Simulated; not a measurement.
# ZnS: from ε₂ to the dielectric constant ε∞

ZnS in the cubic space group F4̄3m; a = 5.404 Å. The program computed the response with LDA, for independent particles, on a mesh of 10 × 10 × 10 k-points, with Gaussian lines of 0.17 eV full width.

All transitions between bands add to the electrons' share of the dielectric constant, ε∞, each weighted by the inverse of its energy.

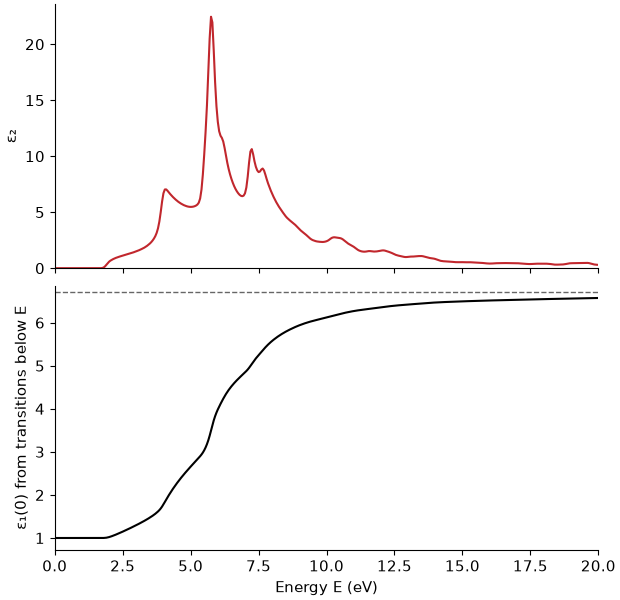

The lower curve adds up the transitions by ε₁(0) = 1 + (2/π) ∫ ε₂(E)/E dE, from zero to the energy on the axis. The dashed line marks where the run's own curve of ε₁ starts, 6.70. Half of what exceeds 1 is reached at 5.9 eV; transitions above 8 eV add 1.13. The integral ends at 6.57, so a small part comes from transitions beyond the plot. Weighted with E instead of 1/E, the same integral counts electrons: up to 20 eV it comes to 7.5 electrons for each ZnS.

Without local fields ε∞ as a rule comes out larger than with them. Excitons are missing, so measured absorption is stronger near its onset. LDA as a rule gives too small a gap, and with it too large a dielectric constant.

Cost of the run (SCF and optical response, LDA, ZnS, 2 atoms, k-mesh 7×7×7, cutoff 420 eV, dense mesh 10×10×10): 6.3 s of wall time on 4 threads of Arm Neoverse V2, shared host.
